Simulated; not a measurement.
# Ge: sliding across a plane, part 2 of 4

This session takes Ge and sets out to relax the cell and slide the crystal rigidly across a (1 1 0) plane.

DFT PBE, scalar-relativistic, plane waves, PAW. Earlier steps stand in the parts before.

## 3. Relaxing cell and atoms

input.yaml

```yaml
crystal:
  lattice:
    - [5.0124018495, 2.8939115571, 1.9886385167]
    - [-5.0124018495, 2.8939115571, 1.9886385167]
    - [0.0, -5.7878231142, 1.9886385167]
  atoms:
    - { symbol: Ge, position: [0.714481, 0.714481, 0.714481] }
    - { symbol: Ge, position: [0.285519, 0.285519, 0.285519] }
    - { symbol: Ge, position: [0.02693, 0.721767, 0.530053] }
    - { symbol: Ge, position: [0.530053, 0.02693, 0.721767] }
    - { symbol: Ge, position: [0.721767, 0.530053, 0.02693] }
    - { symbol: Ge, position: [0.97307, 0.278233, 0.469947] }
    - { symbol: Ge, position: [0.469947, 0.97307, 0.278233] }
    - { symbol: Ge, position: [0.278233, 0.469947, 0.97307] }
basis:
  ecutwfc: 420
kpoints:
  mp_grid: { grid: [6, 6, 6] }
hamiltonian:
  xc: pbe
scf:
  occupations: { method: gaussian, width: 0.1 }
output:
  forces: true
  stress: true
  eigenvalues: true
  write_density: true
  write_potential: true
  elf: true
  volumetric_format: npy
relax:
  adjacent_minimum: "off"
  f_tol: 0.005
  max_steps: 80
  cell: { stress_tol: 0.05 }
```

Launch:

```console
> dft run input.yaml --threads 2 --pin off --max-ram 5120MiB --backend cpu --events-out ev --progress --plain --runs-dir out
```

The program printed:

```text
Warning: RAYON_NUM_THREADS=2 ignored (pool sized by the plan → 2); use --threads N
Engine: dft, x86_64-unknown-linux-gnu
Pseudopotentials: kind: paw
Pseudopotential: Ge, paw, valence charge 14, recommended cutoff 420 eV (normal), Ge.paw
Functional definition: PBE
  parameter kappa = 0.804
  parameter beta = 0.06672455060314922
  exchange = pbe_x(kappa = kappa, mu = beta*pi^2/3)
  correlation = pbe_c(beta = beta)
Crystal: 8 atoms, lattice volume = 173.077 Å³
Basis set: ecut = 420 eV, 3391 PW (Γ), exchange–correlation on 90×90×90 points (8 copies of the dense FFT grid, shifted against one another)
Bands: 68, of which v1, the nominal top of the filled ones, is band 56 counted from 1 (55 counted from 0)
Symmetry: 6 space group operations
Space group: R-3 (ITA 148), of the structure as read, at distance tolerance 5.6e-5 Å
k-points: 40 of 216
Non-local potential: Ge, projectors of the file, l = 0: 2, l = 1: 2, l = 2: 3, l = 3: 1
PAW form: soft (Blöchl's): semilocal exchange-correlation on the pseudo side does not see the compensation charge
PAW one-centre angular grid: Ge, 590 points (default); XC on 64 Gauss nodes
Initial density: superposition of atomic densities (neutral atoms: chi_scale 0, normalization atom), corrected by the library's trained network
Initial wavefunctions: pseudopotential atomic-orbital guess
Functional: x = pbe(κ = 0.804, μ = 0.2195149727645171), c = pbe(β = 0.06672455060314922)
SCF iter   1: F=—  HF=-34358.712864 eV  |F-HF|=—  |Δ(HF+E_count)|=         —  Δρ=1.94e-3  dr2=7.44e-3  ethr=1.77e-3  ⟨swp⟩=5.8  Hψ=9647  notcnv=0  defer=10
preconditioner: auto → Kerker (q_TF=auto, 2.537 Å⁻¹)  [metal: Δε(μ)=0.091 eV  Ē_g=22.369 eV  σ=0.100 eV  W_gap=0.43  n_scr=48 (ndim 8)  ℏωp=29.9 eV  f_vac=0.000  D(μ)=1.18/eV (n_scr^D=0)]
SCF iter   2: F=—  HF=-34358.709439 eV  |F-HF|=—  |Δ(HF+E_count)|=   3.43e-3  Δρ=1.27e-3  dr2=3.18e-3  ethr=6.64e-6  ⟨swp⟩=2.0  Hψ=4760  notcnv=0  defer=11
SCF iter   3: F=—  HF=-34358.709014 eV  |F-HF|=—  |Δ(HF+E_count)|=   4.25e-4  Δρ=6.86e-4  dr2=1.07e-3  ethr=2.84e-6  ⟨swp⟩=2.0  Hψ=4143  notcnv=0  defer=11
SCF iter   4: F=—  HF=-34358.709020 eV  |F-HF|=—  |Δ(HF+E_count)|=   6.37e-6  Δρ=2.46e-4  dr2=6.61e-5  ethr=9.58e-7  ⟨swp⟩=3.0  Hψ=4870  notcnv=0  defer=11
SCF iter   5: F=—  HF=-34358.709006 eV  |F-HF|=—  |Δ(HF+E_count)|=   1.44e-5  Δρ=4.36e-5  dr2=5.69e-6  ethr=5.90e-8  ⟨swp⟩=2.0  Hψ=4768  notcnv=0  defer=11
SCF iter   6: F=—  HF=-34358.709006 eV  |F-HF|=—  |Δ(HF+E_count)|=   3.49e-7  Δρ=1.89e-5  dr2=7.47e-7  ethr=5.08e-9  ⟨swp⟩=2.0  Hψ=4766  notcnv=0  defer=11
SCF iter   7: F=—  HF=-34358.709006 eV  |F-HF|=—  |Δ(HF+E_count)|=   5.51e-8  Δρ=1.13e-5  dr2=2.07e-7  ethr=6.67e-10  ⟨swp⟩=2.0  Hψ=4767  notcnv=0  defer=11
SCF iter   8: F=-34358.709006 eV  HF=-34358.709006 eV  |F-HF|=3.62e-8  |Δ(HF+E_count)|=   1.07e-7  Δρ=4.72e-6  dr2=3.52e-8  ethr=8.93e-11  ⟨swp⟩=12.0  Hψ=19971  notcnv=0
SCF 1 converged in 8 iterations: F = -34358.709006 eV  dr2 = 3.52e-8
relax step   1: F+E_penalty+E_count = -34358.70900580 eV  Δ(F+E_penalty+E_count) = +0.000e0 eV  max|allowed force component| = 5.262e-2 eV/Å  Δτ_max = 0.0000 Å  P = -0.024 GPa  Ω = 173.077 Å³  (8 SCF iters, dr2 threshold 1.00e-7 eV, accepted)
Crystal: 8 atoms, lattice volume = 172.779 Å³
Basis set: ecut = 420 eV, 3403 PW (Γ), exchange–correlation on 90×90×90 points (8 copies of the dense FFT grid, shifted against one another)
Initial density: handed on by an earlier stage of this run
Initial wavefunctions: those handed on with the density
iter 1 solved again at ethr=1.20e-7 eV; its pass at ethr=3.10e-3 eV (dr2=1.34e-4 eV) is discarded
SCF iter   1: F=—  HF=-34358.710181 eV  |F-HF|=—  |Δ(HF+E_count)|=         —  Δρ=3.56e-4  dr2=1.33e-4  ethr=1.20e-7  ⟨swp⟩=2.0  Hψ=11597  notcnv=0
preconditioner: auto → Kerker (q_TF=auto, 2.538 Å⁻¹)  [metal: Δε(μ)=0.081 eV  Ē_g=22.364 eV  σ=0.100 eV  W_gap=0.42  n_scr=48 (ndim 8)  ℏωp=29.9 eV  f_vac=0.000  D(μ)=1.26/eV (n_scr^D=0)]
SCF iter   2: F=—  HF=-34358.710172 eV  |F-HF|=—  |Δ(HF+E_count)|=   8.89e-6  Δρ=2.03e-4  dr2=5.15e-5  ethr=1.18e-7  ⟨swp⟩=1.0  Hψ=2720  notcnv=0
SCF iter   3: F=—  HF=-34358.710169 eV  |F-HF|=—  |Δ(HF+E_count)|=   3.54e-6  Δρ=3.16e-5  dr2=1.92e-6  ethr=4.59e-8  ⟨swp⟩=3.0  Hψ=5056  notcnv=0
SCF iter   4: F=—  HF=-34358.710169 eV  |F-HF|=—  |Δ(HF+E_count)|=   1.59e-9  Δρ=1.45e-5  dr2=3.55e-7  ethr=1.71e-9  ⟨swp⟩=2.0  Hψ=4960  notcnv=0
SCF iter   5: F=-34358.710169 eV  HF=-34358.710169 eV  |F-HF|=1.65e-8  |Δ(HF+E_count)|=   1.88e-7  Δρ=5.97e-6  dr2=9.77e-8  ethr=1.55e-10  ⟨swp⟩=7.7  Hψ=17216  notcnv=0
SCF 2 converged in 5 iterations: F = -34358.710169 eV  dr2 = 9.77e-8
relax step   2: F+E_penalty+E_count = -34358.71016867 eV  Δ(F+E_penalty+E_count) = -1.163e-3 eV  max|allowed force component| = 1.930e-2 eV/Å  Δτ_max = 0.0052 Å  P = +0.019 GPa  Ω = 172.779 Å³  energy of the carried Pulay correction = +5.037e-5 eV  (5 SCF iters, dr2 threshold 1.73e-7 eV, accepted)
Crystal: 8 atoms, lattice volume = 172.804 Å³
iter 1 solved again at ethr=2.50e-8 eV; its pass at ethr=3.10e-3 eV (dr2=2.80e-5 eV) is discarded
SCF iter   1: F=—  HF=-34358.710269 eV  |F-HF|=—  |Δ(HF+E_count)|=         —  Δρ=1.82e-4  dr2=2.95e-5  ethr=2.50e-8  ⟨swp⟩=3.0  Hψ=11994  notcnv=0
preconditioner: auto → Kerker (q_TF=auto, 2.538 Å⁻¹)  [metal: Δε(μ)=0.074 eV  Ē_g=22.364 eV  σ=0.100 eV  W_gap=0.39  n_scr=48 (ndim 8)  ℏωp=29.9 eV  f_vac=0.000  D(μ)=1.26/eV (n_scr^D=0)]
SCF iter   2: F=—  HF=-34358.710277 eV  |F-HF|=—  |Δ(HF+E_count)|=   7.48e-6  Δρ=1.03e-4  dr2=1.18e-5  ethr=2.50e-8  ⟨swp⟩=1.0  Hψ=2720  notcnv=0
SCF iter   3: F=—  HF=-34358.710303 eV  |F-HF|=—  |Δ(HF+E_count)|=   2.59e-5  Δρ=1.54e-5  dr2=5.48e-7  ethr=1.05e-8  ⟨swp⟩=2.2  Hψ=3739  notcnv=0
SCF iter   4: F=—  HF=-34358.710303 eV  |F-HF|=—  |Δ(HF+E_count)|=   3.09e-8  Δρ=6.71e-6  dr2=1.22e-7  ethr=4.90e-10  ⟨swp⟩=2.0  Hψ=4961  notcnv=0
SCF iter   5: F=—  HF=-34358.710303 eV  |F-HF|=—  |Δ(HF+E_count)|=   4.79e-8  Δρ=3.13e-6  dr2=3.49e-8  ethr=1.09e-10  ⟨swp⟩=2.0  Hψ=4945  notcnv=0
SCF iter   6: F=-34358.710303 eV  HF=-34358.710303 eV  |F-HF|=3.42e-10  |Δ(HF+E_count)|=   3.66e-9  Δρ=7.64e-7  dr2=2.08e-9  ethr=2.08e-11  ⟨swp⟩=7.0  Hψ=12753  notcnv=0
SCF 3 converged in 6 iterations: F = -34358.710303 eV  dr2 = 2.08e-9
relax step   3: F+E_penalty+E_count = -34358.71030281 eV  Δ(F+E_penalty+E_count) = -1.341e-4 eV  max|allowed force component| = 4.349e-3 eV/Å  Δτ_max = 0.0028 Å  P = -0.005 GPa  Ω = 172.804 Å³  energy of the carried Pulay correction = +4.620e-5 eV  (6 SCF iters, dr2 threshold 2.33e-8 eV, accepted)
Initial wavefunctions: pseudopotential atomic-orbital guess (no wavefunctions were taken with the density)
iter 1 solved again at ethr=2.14e-7 eV; its pass at ethr=3.10e-3 eV (dr2=2.39e-4 eV) is discarded
SCF iter   1: F=—  HF=-34358.709046 eV  |F-HF|=—  |Δ(HF+E_count)|=         —  Δρ=2.45e-4  dr2=2.15e-6  ethr=2.14e-7  ⟨swp⟩=2.0  Hψ=15148  notcnv=0
preconditioner: auto → Kerker (q_TF=auto, 2.538 Å⁻¹)  [metal: Δε(μ)=0.075 eV  Ē_g=22.364 eV  σ=0.100 eV  W_gap=0.39  n_scr=48 (ndim 8)  ℏωp=29.9 eV  f_vac=0.000  D(μ)=1.26/eV (n_scr^D=0)]
SCF iter   2: F=—  HF=-34358.709959 eV  |F-HF|=—  |Δ(HF+E_count)|=   9.13e-4  Δρ=1.24e-4  dr2=5.51e-7  ethr=1.92e-9  ⟨swp⟩=2.7  Hψ=4463  notcnv=0
SCF iter   3: F=—  HF=-34358.710263 eV  |F-HF|=—  |Δ(HF+E_count)|=   3.03e-4  Δρ=1.18e-6  dr2=1.60e-9  ethr=4.92e-10  ⟨swp⟩=2.0  Hψ=3069  notcnv=0
SCF iter   4: F=—  HF=-34358.710263 eV  |F-HF|=—  |Δ(HF+E_count)|=   7.92e-9  Δρ=4.51e-7  dr2=3.46e-10  ethr=1.00e-12  ⟨swp⟩=7.0  Hψ=13824  notcnv=0
SCF iter   5: F=—  HF=-34358.710263 eV  |F-HF|=—  |Δ(HF+E_count)|=  1.82e-10  Δρ=1.97e-7  dr2=1.61e-10  ethr=1.00e-12  ⟨swp⟩=5.0  Hψ=11845  notcnv=0
SCF iter   6: F=-34358.710263 eV  HF=-34358.710263 eV  |F-HF|=7.28e-12  |Δ(HF+E_count)|=  1.46e-11  Δρ=4.01e-8  dr2=5.32e-12  ethr=1.00e-12  ⟨swp⟩=5.2  Hψ=10260  notcnv=0
SCF 4 converged in 6 iterations: F = -34358.710263 eV  dr2 = 5.32e-12
relax step   4: F+E_penalty+E_count = -34358.71026262 eV  Δ(F+E_penalty+E_count) = +4.019e-5 eV  max|allowed force component| = 4.349e-3 eV/Å  Δτ_max = 0.0000 Å  P = -0.005 GPa  Ω = 172.804 Å³  stress off target by 1.46e-2 GPa  SCF on the basis re-selected at this cell (its energy is not comparable with the rows above)  (6 SCF iters)
basis re-selected at this cell: Δ(F+E_penalty+E_count) = +4.019e-5 eV, ΔP = -0.000 GPa vs the last step (what re-selecting the basis moved, of the pressure what is left beyond the Pulay correction that the steps carried, after the strain that the cell walked since its last selection, with what the two solves' SCF thresholds leave and, on support functions, any second-order correction that the steps lacked; it is no measure of the basis error at this ecutwfc). This SCF's stress stands 1.46e-2 GPa from its target on what of the cell is left free (relax.cell.stress_tol is 5.00e-2 GPa) and its largest allowed force component is 4.35e-3 eV/Å (relax.f_tol is 5.00e-3 eV/Å): within both
SCF converged after 6 iterations
Free energy (F): -34358.710263 eV
Harris-Foulkes:  -34358.710263 eV  (|F-HF|=7.28e-12)
Internal energy: -34358.703976 eV  (E = F + TS)
E sigma→0 (E₀):  -34358.707119 eV
Entropy (-TS):   -0.006287 eV (-0.786 meV/atom)
Fermi energy:    8.992750 eV
--- Per-component energies (eV) ---
  E_band       = -1127.665524
  E_kinetic    = 885.401827
  E_local      = -18889.631691  (includes V_loc(G=0)·N_el)
  E_nonlocal   = 3340.785216
  E_hartree    = 8270.188627
  E_xc         = -602.463970
  E_vxc        = -513.950158  (∫ρ·V_xc dr)
  E_paw        = -16152.051893  (= ΣΔE_a)
  E_vpaw       = -2490.650285  (= ΣTr[D̂ρ^β])
  E_aug_tail   = 0.002247  (compensation charges beyond the density's cutoff)
  E_ewald      = -11210.934339
  E_smearing   = -0.006287  (= −TS)
  E_closure    = -0.000000  (closes the sum)
  Σ components = -34358.710263   (vs F -34358.710263, Δ=0.00e0)
--- Forces (eV/Å), atoms counted from 1 ---
  atom   1  Ge    -0.00000000    -0.00000000     0.00306901
  atom   2  Ge     0.00000000     0.00000000    -0.00306901
  atom   3  Ge     0.00380613     0.00210554    -0.00154272
  atom   4  Ge    -0.00372652     0.00224343    -0.00154272
  atom   5  Ge    -0.00007961    -0.00434898    -0.00154272
  atom   6  Ge    -0.00380613    -0.00210554     0.00154272
  atom   7  Ge     0.00372652    -0.00224343     0.00154272
  atom   8  Ge     0.00007961     0.00434898     0.00154272
  max |Σ_I F_I| component: 4.99e-18 eV/Å
--- Stress (GPa, compression-positive) ---
       -0.014512      -0.000000       0.000000
        0.000000      -0.014512       0.000000
        0.000000       0.000000       0.014612
  P = ⅓ Tr σ = -0.0048 GPa (-0.048 kbar)
--- Band table (eV; the first three rows and the last of 40) ---
  k-point 0: bands = ["-15.7174", "-15.7174", "-15.7120", "-15.7021", "-15.7021", "-15.6850", "-15.6825", "-15.6825", "-15.6549", "-15.6549", "-15.6397", "-15.6015", "-15.6008", "-15.6008", "-15.5869", "-15.5796", "-15.5796", "-15.5696", "-15.5696", "-15.5590", "-15.5474", "-15.5301", "-15.5301", "-15.5281", "-15.5281", "-15.5221", "-15.5221", "-15.5218", "-15.4836", "-15.4836", "-15.4820", "-15.4762", "-15.4762", "-15.4582", "-15.4523", "-15.4523", "-15.4509", "-15.4052", "-15.4052", "-15.4039", "-3.5960", "-0.1060", "0.5423", "0.5423", "0.7171", "2.2253", "2.2253", "2.2834", "4.7075", "4.7075", "5.3280", "5.6215", "5.6215", "7.8522", "7.8522", "8.3409", "10.4260", "10.7728", "10.7728", "13.1613", "13.1613", "13.2321", "13.7568", "13.7568", "14.0564", "15.2558", "15.3037", "15.3455"]
  k-point 1: bands = ["-15.7179", "-15.7151", "-15.7110", "-15.7030", "-15.6991", "-15.6852", "-15.6837", "-15.6818", "-15.6535", "-15.6454", "-15.6365", "-15.6128", "-15.6058", "-15.6017", "-15.5856", "-15.5825", "-15.5796", "-15.5738", "-15.5649", "-15.5640", "-15.5468", "-15.5402", "-15.5318", "-15.5275", "-15.5242", "-15.5217", "-15.5184", "-15.5105", "-15.4947", "-15.4883", "-15.4852", "-15.4721", "-15.4686", "-15.4606", "-15.4521", "-15.4492", "-15.4436", "-15.4073", "-15.4062", "-15.4048", "-3.4469", "-0.3221", "0.0525", "0.4020", "0.6565", "2.1548", "2.4041", "2.7400", "4.5150", "5.0008", "5.7958", "6.1016", "6.3665", "7.2355", "7.4096", "8.1509", "10.5028", "11.1822", "11.3972", "12.0751", "12.5360", "12.6796", "13.4581", "13.5818", "13.8022", "14.2358", "14.7194", "15.1196"]
  k-point 2: bands = ["-15.7186", "-15.7114", "-15.7071", "-15.7031", "-15.6955", "-15.6847", "-15.6812", "-15.6788", "-15.6551", "-15.6392", "-15.6303", "-15.6238", "-15.6096", "-15.6022", "-15.5905", "-15.5834", "-15.5791", "-15.5769", "-15.5711", "-15.5652", "-15.5508", "-15.5429", "-15.5319", "-15.5301", "-15.5266", "-15.5206", "-15.5096", "-15.5075", "-15.4998", "-15.4954", "-15.4879", "-15.4677", "-15.4657", "-15.4561", "-15.4519", "-15.4428", "-15.4358", "-15.4123", "-15.4089", "-15.4056", "-3.0174", "-1.1748", "-0.3181", "0.1528", "0.5922", "1.9794", "2.8409", "3.4437", "4.5617", "5.8390", "5.9613", "6.5233", "7.0480", "7.3069", "7.7845", "8.2047", "9.4805", "10.1543", "11.4003", "11.5037", "11.7967", "12.1979", "12.6002", "13.2309", "13.7058", "14.1719", "14.4161", "15.1733"]
  k-point 39: bands = ["-15.7146", "-15.7146", "-15.7086", "-15.6900", "-15.6828", "-15.6828", "-15.6697", "-15.6627", "-15.6627", "-15.6557", "-15.6265", "-15.6265", "-15.6151", "-15.6037", "-15.6037", "-15.5938", "-15.5938", "-15.5672", "-15.5651", "-15.5651", "-15.5554", "-15.5554", "-15.5554", "-15.5218", "-15.5180", "-15.5180", "-15.5139", "-15.5134", "-15.5134", "-15.4797", "-15.4686", "-15.4686", "-15.4529", "-15.4479", "-15.4479", "-15.4322", "-15.4322", "-15.4222", "-15.4171", "-15.4171", "-1.4946", "-1.4946", "-1.1974", "-0.5774", "0.0334", "0.0334", "4.1428", "5.7309", "5.9886", "5.9886", "6.4311", "6.4311", "6.5290", "6.9485", "9.3822", "9.3822", "9.9968", "10.2375", "11.6296", "11.6296", "11.7551", "11.8691", "11.9943", "11.9943", "12.2659", "13.0684", "13.1558", "13.1558"]
--- Relaxed structure (3 steps of the walk, 3 accepted, 1 SCFs on fresh bases) ---
  F+E_penalty+E_count = -34358.71026262 eV   max|allowed force component| = 4.349e-3 eV/Å   (the final SCF, on the basis selected at the relaxed cell)
  cell:  # Å, volume = 172.8035 Å³
    - [5.005635479354173, 2.8900049914702737, 1.9908730967650774]
    - [-5.005635479354173, 2.8900049914702737, 1.9908730967650774]
    - [-1.940316214243153e-19, -5.780009982940547, 1.9908730967650774]
  atoms:
    - { symbol: Ge, position: [0.7142042909919812, 0.7142042909919812, 0.7142042909919812] }
    - { symbol: Ge, position: [0.285795709008019, 0.285795709008019, 0.285795709008019] }
    - { symbol: Ge, position: [0.02699151882064027, 0.7228863764392335, 0.5299820778456809] }
    - { symbol: Ge, position: [0.5299820778456807, 0.02699151882064027, 0.7228863764392335] }
    - { symbol: Ge, position: [0.7228863764392333, 0.5299820778456809, 0.02699151882064016] }
    - { symbol: Ge, position: [0.9730084811793598, 0.27711362356076674, 0.47001792215431915] }
    - { symbol: Ge, position: [0.47001792215431926, 0.9730084811793598, 0.2771136235607669] }
    - { symbol: Ge, position: [0.2771136235607669, 0.47001792215431926, 0.9730084811793598] }
```

Run time: 46 s. Hardware: 2 threads of AMD EPYC 7R43 (Zen 3), shared host; peak memory 0.77 GiB.

Step by step:

| step | energy from step 1 (eV/cell) | largest force component (eV/Å) | pressure (GPa) | volume (Å³) |
| --- | --- | --- | --- | --- |
| 1 | 0.0000 | 0.0526 | -0.02 | 173.08 |
| 2 | -0.0012 | 0.0193 | 0.02 | 172.78 |
| 3 | -0.0013 | 0.0043 | 0.00 | 172.80 |
| 4 | -0.0013 | 0.0043 | 0.00 | 172.80 |

Step 1 is the start. Step 4 repeats the geometry before it on a plane-wave basis chosen anew for that cell, so its energy need not be comparable with the rows above.

Lengths and angles in the start's conventional setting:

|  | before | after | change |
| --- | --- | --- | --- |
| a (Å) | 10.025 | 10.011 | -0.1 % |
| b (Å) | 10.025 | 10.011 | -0.1 % |
| c (Å) | 5.966 | 5.973 | +0.1 % |
| volume (Å³/atom) | 21.63 | 21.60 | -0.2 % |
| shortest distance (Å) | 2.497 | 2.509 | +0.5 % |
| space group (0.01 Å) | R-3 | R-3 | same |

Forces and stress were held to the start's 6 operations: a distortion of lower symmetry was not tested.

Axes a, b and c in the maps are those of this run's conventional cell (a, b, c = 10.011, 10.011, 5.973 Å).

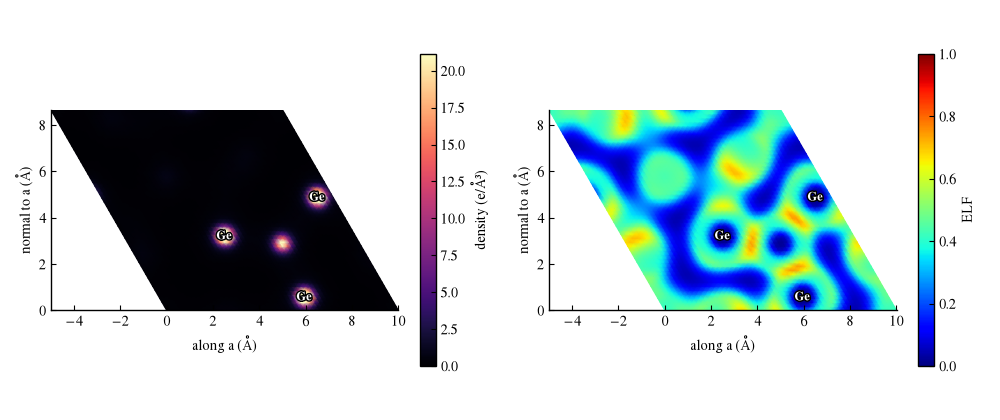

Density (left) and ELF (right) in a lattice plane of the grid's cell (edges 10.01 and 10.01 Å, at 0.093 of the third edge), which holds Ge. Only atoms in the plane are labelled; the density scale stops at 21.13 e/Å³. Both are smooth fields of the valence electrons: close to the nuclei they are not physical.

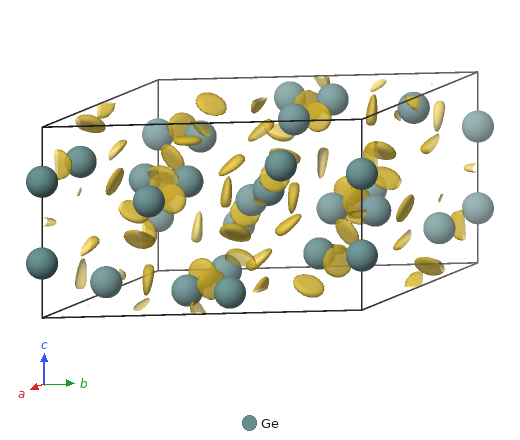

Surface of ELF = 0.69, drawn in one cell.

Outside the cores ELF peaks at 0.75 on the Ge–Ge line, 1.3 Å from Ge; 0.75 between the atoms, 1.3 Å from Ge.

(Part 2 of 4 ends here.)
